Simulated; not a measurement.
# A sum rule for Be₂C

Be₂C (space group Fm3̄m, No. 225), a = 4.330 Å. The run used PBE, for independent particles, on a mesh of 18 × 18 × 18 k-points, with Gaussian lines of 0.25 eV full width.

By the Kramers–Kronig relation, ε₂ at all energies fixes ε₁ at zero, which with the ions held still is ε∞.

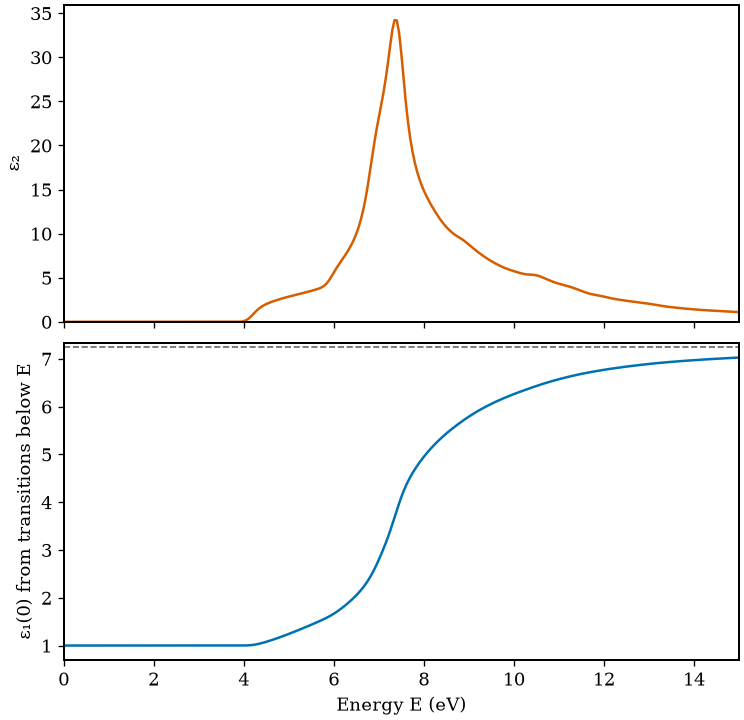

The lower curve adds up the transitions by ε₁(0) = 1 + (2/π) ∫ ε₂(E)/E dE, from zero to the energy on the axis. The dashed line marks where the run's own curve of ε₁ starts, 7.25. Half of what exceeds 1 is reached at 7.5 eV; transitions above 10 eV add 0.99. The integral ends at 7.03, so a small part comes from transitions beyond the plot. Weighted with E instead of 1/E, the same integral counts electrons: up to 15 eV it comes to 5.8 electrons for each Be₂C.

Without local fields ε∞ as a rule comes out larger than with them. The attraction between electron and hole is left out; it would move strength to lower energies. Since PBE tends to underestimate gaps, a measured ε∞ is probably lower.

Values given without a source come from calculations.

Run time: 2.8 s on 4 threads of Arm Neoverse V2, shared host (SCF and optical response, PBE, Be2C, 3 atoms, k-mesh 9×9×9, cutoff 420 eV, dense mesh 18×18×18).
